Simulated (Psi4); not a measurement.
# NCO (nco radical) at UBLYP/cc-pVTZ

What is the vertical doublet–quartet gap of NCO (nco radical) at UBLYP/cc-pVTZ? 

Program for the calculation: Psi4 1.11.

7 further runs of the same task are left out: 7 that didn't finish. Runs told in other sessions of the task aren't counted.

**What was measured.**

NIST CCCBDB quotes, for the gas: dipole moment 0.64 D.

The results are compared with them further down.

## 1. Starting point

NCO: 3 atoms, total charge 0, spin state doublet. As SMILES, `[N]=C=O`. The shape is that of a PBE0-D4/def2-TZVP optimisation.

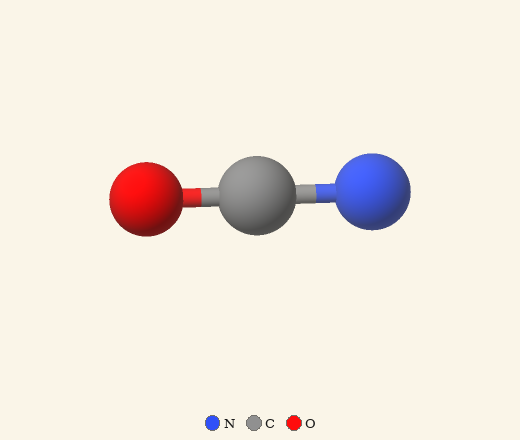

Viewed from a chosen angle; nitrogen blue, carbon grey, oxygen red.

## 2. Energy and forces at UBLYP/cc-pVTZ

job.json

```json
{
  "schema_name": "qcschema_input",
  "schema_version": 1,
  "molecule": {
    "schema_name": "qcschema_molecule",
    "schema_version": 2,
    "symbols": ["N", "C", "O"],
    "geometry": [1.82963283, 0.79954312, 1.09452937, -0.02607822, -0.01133836, -0.01568473, -1.80355461, -0.78820477, -1.07903362],
    "molecular_charge": 0,
    "molecular_multiplicity": 2,
    "fix_symmetry": "c1",
    "fix_com": true,
    "fix_orientation": true
  },
  "driver": "gradient",
  "model": {
    "method": "blyp",
    "basis": "cc-pVTZ"
  },
  "keywords": {
    "reference": "uks",
    "puream": true,
    "e_convergence": 1e-09,
    "d_convergence": 1e-08,
    "scf_type": "pk",
    "dft_radial_points": 99,
    "dft_spherical_points": 590,
    "maxiter": 100,
    "scf_properties": ["WIBERG_LOWDIN_INDICES", "QUADRUPOLE", "LOWDIN_CHARGES"]
  }
}
```

The run is started by

```console
psi4 --qcschema job.json -n 1 --memory 1600MB
```

stdout (excerpt; [...] marks lines left out):

```text
[...]
  Running in c1 symmetry.
[...]
  Nuclear repulsion =   52.268880537421680
[...]
  Multiplicity = 2
[...]
  Nalpha       = 11
  Nbeta        = 10
[...]
    Number of basis functions: 90
[...]
   @UKS iter   1:  -167.89758452898346   -2.61612e-01   6.91522e-03 ADIIS/DIIS
[...]
   @UKS iter  12:  -168.04978337381590   -2.64322e-12   3.54244e-09 DIIS
[...]
   @S^2 Observed:                7.553221752E-01
[...]
    Orbital Energies [Eh]
    ---------------------
    Alpha Occupied:
       1A    -18.887842     2A    -14.079431     3A    -10.058129
       4A     -1.066450     5A     -0.874991     6A     -0.502922
       7A     -0.464238     8A     -0.442324     9A     -0.379023
      10A     -0.320357    11A     -0.285393
    Alpha Virtual:
      12A     -0.015495    13A      0.006452    14A      0.029590
      15A      0.193273    16A      0.230793    17A      0.238693
      18A      0.303638    19A      0.399913    20A      0.423290
      21A      0.438861    22A      0.471124    23A      0.541446
      24A      0.541627    25A      0.632185    26A      0.645012
[...]
  @UKS Final Energy:  -168.04978337381590
   => Energetics <=
    Nuclear Repulsion Energy =             52.2688805374216798
    One-Electron Energy =                -331.4017006654968895
    Two-Electron Energy =                 131.8783928892368067
    DFT Exchange-Correlation Energy =     -20.7953561349775100
    Empirical Dispersion Energy =           0.0000000000000000
    VV10 Nonlocal Energy =                  0.0000000000000000
    Total Energy =                       -168.0497833738158988
  UHF NO Occupations:
  HONO-2 :    9  A 1.9996205
  HONO-1 :   10  A 1.9981421
[...]
 Multipole Moments:
 ------------------------------------------------------------------------------------
     Multipole            Electronic (a.u.)      Nuclear  (a.u.)        Total (a.u.)
 ------------------------------------------------------------------------------------
 L = 1.  Multiply by 2.5417464519 to convert [e a0] to [Debye]
 Dipole X            :          1.5220044           -1.7774764           -0.2554720
 Dipole Y            :          0.6652707           -0.7768665           -0.1115958
 Dipole Z            :          0.9118180           -1.0646717           -0.1528538
 Magnitude           :                                                    0.3179368
 L = 2.  Multiply by 1.3450342976 to convert [e a0^2] to [Debye ang]
 Quadrupole XX       :        -63.2039898           49.4594483          -13.7445414
 Quadrupole XY       :        -22.5818366           21.6144293           -0.9674074
[...]
  -Total Gradient:
     Atom            X                  Y                   Z
    ------   -----------------  -----------------  -----------------
       1       -0.014558856970    -0.006365029366    -0.008708949298
       2       -0.015748834722    -0.006877831603    -0.009423391490
       3        0.030308336565     0.013243144522     0.018132725976
[...]
```

The result, in JSON:

```text
{
 "driver": "gradient",
 "model": {
  "method": "blyp",
  "basis": "cc-pVTZ"
 },
 "success": true,
 "return_result": [-0.014558856970276368, -0.006365029366180303, -0.008708949298141755, -0.01574883472173008, -0.006877831602659944, -0.009423391490038707, 0.03030833656475218, 0.013243144522182115, 0.018132725975584296],
 "properties": {
  "calcinfo_nbasis": 90,
  "calcinfo_nmo": 90,
  "calcinfo_nalpha": 11,
  "calcinfo_nbeta": 10,
  "calcinfo_natom": 3,
  "nuclear_repulsion_energy": 52.26888053742168,
  "return_energy": -168.0497833738159,
  "return_gradient": [-0.014558856970276368, -0.006365029366180303, -0.008708949298141755, -0.01574883472173008, -0.006877831602659944, -0.009423391490038707, 0.03030833656475218, 0.013243144522182115, 0.018132725975584296],
  "scf_one_electron_energy": -331.4017006654969,
  "scf_two_electron_energy": 131.8783928892368,
  "scf_xc_energy": -20.79535613497751,
  "scf_dipole_moment": [-0.2554719805505079, -0.11159581228313153, -0.1528537514745767],
  "scf_total_energy": -168.0497833738159,
  "scf_total_gradient": [-0.014558856970276368, -0.006365029366180303, -0.008708949298141755, -0.01574883472173008, -0.006877831602659944, -0.009423391490038707, 0.03030833656475218, 0.013243144522182115, 0.018132725975584296],
  "scf_iterations": 12
 }
}
```

Run time: 14 s. Hardware: 1 thread of Intel Xeon 6975P-C (Granite Rapids), shared host; peak memory 0.76 GiB.

## 3. The quartet

run.py

```python
import psi4

psi4.set_memory('1600 MB')
psi4.set_num_threads(1)
psi4.core.set_output_file('output.dat', False)

m = psi4.geometry("""
0 4
N      0.968200     0.423100     0.579200
C     -0.013800    -0.006000    -0.008300
O     -0.954400    -0.417100    -0.571000
units angstrom
symmetry c1
""")

psi4.set_options({
    'basis': 'cc-pVTZ',
    'reference': 'uks',
    'puream': True,
    'e_convergence': 1e-09,
    'd_convergence': 1e-08,
    'scf_type': 'pk',
    'dft_radial_points': 99,
    'dft_spherical_points': 590,
    'maxiter': 100,
})

energy_value, wavefunction = psi4.gradient("BLYP", molecule=m, return_wfn=True)
psi4.oeprop(wavefunction, "QUADRUPOLE", "WIBERG_LOWDIN_INDICES", "MAYER_INDICES", title="BLYP")
print('gradient / Eh bohr^-1')
print(energy_value.np.round(6))
print(f'energy = {wavefunction.energy():.10f} Eh')
```

The run is started by

```console
python run.py
```

output.dat (excerpt; [...] marks lines left out):

```text
[...]
  Running in c1 symmetry.
[...]
  Nuclear repulsion =   52.268880456139911
[...]
  Multiplicity = 4
[...]
  Nalpha       = 12
  Nbeta        = 9
[...]
    Number of basis functions: 90
[...]
   @UKS iter   1:  -167.67715525348035   -4.11826e-02   6.07715e-03 DIIS/ADIIS
[...]
   @UKS iter  12:  -167.80439702675008   -6.46310e-11   8.98346e-09 DIIS
[...]
   @S^2 Observed:                3.759415795E+00
[...]
  @UKS Final Energy:  -167.80439702675008
   => Energetics <=
    Nuclear Repulsion Energy =             52.2688804561399110
    One-Electron Energy =                -331.2081640114255379
    Two-Electron Energy =                 131.9902438337575177
    DFT Exchange-Correlation Energy =     -20.8553573052219861
    Empirical Dispersion Energy =           0.0000000000000000
    VV10 Nonlocal Energy =                  0.0000000000000000
    Total Energy =                       -167.8043970267500811
  UHF NO Occupations:
  HONO-2 :   10  A 1.0000000
  HONO-1 :   11  A 1.0000000
[...]
  -Total Gradient:
     Atom            X                  Y                   Z
    ------   -----------------  -----------------  -----------------
       1        0.000042883905    -0.000023370360    -0.231699489787
       2       -0.000097217770     0.000052984981     0.096490623603
       3        0.000054336403    -0.000029616005     0.135209340032
[...]
 Multipole Moments:
 ------------------------------------------------------------------------------------
     Multipole            Electronic (a.u.)      Nuclear  (a.u.)        Total (a.u.)
 ------------------------------------------------------------------------------------
 L = 1.  Multiply by 2.5417464519 to convert [e a0] to [Debye]
 Dipole X            :         -0.0002185           -0.0000003           -0.0002188
 Dipole Y            :          0.0001191            0.0000002            0.0001192
 Dipole Z            :         -0.1059704           -0.0091017           -0.1150721
 Magnitude           :                                                    0.1150724
 L = 2.  Multiply by 1.3450342976 to convert [e a0^2] to [Debye ang]
 Quadrupole XX       :        -11.7507722            0.0000001          -11.7507720
 Quadrupole XY       :          0.4723375           -0.0000001            0.4723374
[...]
```

Standard output:

```text
gradient / Eh bohr^-1
[[ 4.30000e-05 -2.30000e-05 -2.31699e-01]
 [-9.70000e-05  5.30000e-05  9.64910e-02]
 [ 5.40000e-05 -3.00000e-05  1.35209e-01]]
energy = -167.8043970268 Eh
```

Run time: 13 s. Hardware: 1 thread of Intel Xeon 6975P-C (Granite Rapids), shared host; peak memory 0.74 GiB.

## 4. Outcome

Level: UBLYP/cc-pVTZ.

```
                                        quantity          value
                           doublet: total energy  -168.04978 Eh
                          doublet: dipole moment         0.81 D
     doublet: HOMO energy (highest over α and β)       -7.45 eV
      doublet: LUMO energy (lowest over α and β)       -7.04 eV
                                   doublet: ⟨S²⟩          0.755
               doublet: largest force on an atom     1.940 eV/Å
                           quartet: total energy  -167.80440 Eh
                          quartet: dipole moment         0.29 D
     quartet: HOMO energy (highest over α and β)       -0.70 eV
                                   quartet: ⟨S²⟩          3.759
               quartet: largest force on an atom    11.914 eV/Å
vertical energy of the quartet above the doublet       6.677 eV
```

At this shape the quartet lies 6.68 eV (154 kcal/mol) above the doublet. The largest force (doublet) is 1.94 eV/Å: the shape isn't a stationary point for this species at this level. The measured dipole moment is 0.64 D (NIST CCCBDB); the computed value is 0.17 D (26 %) too high.
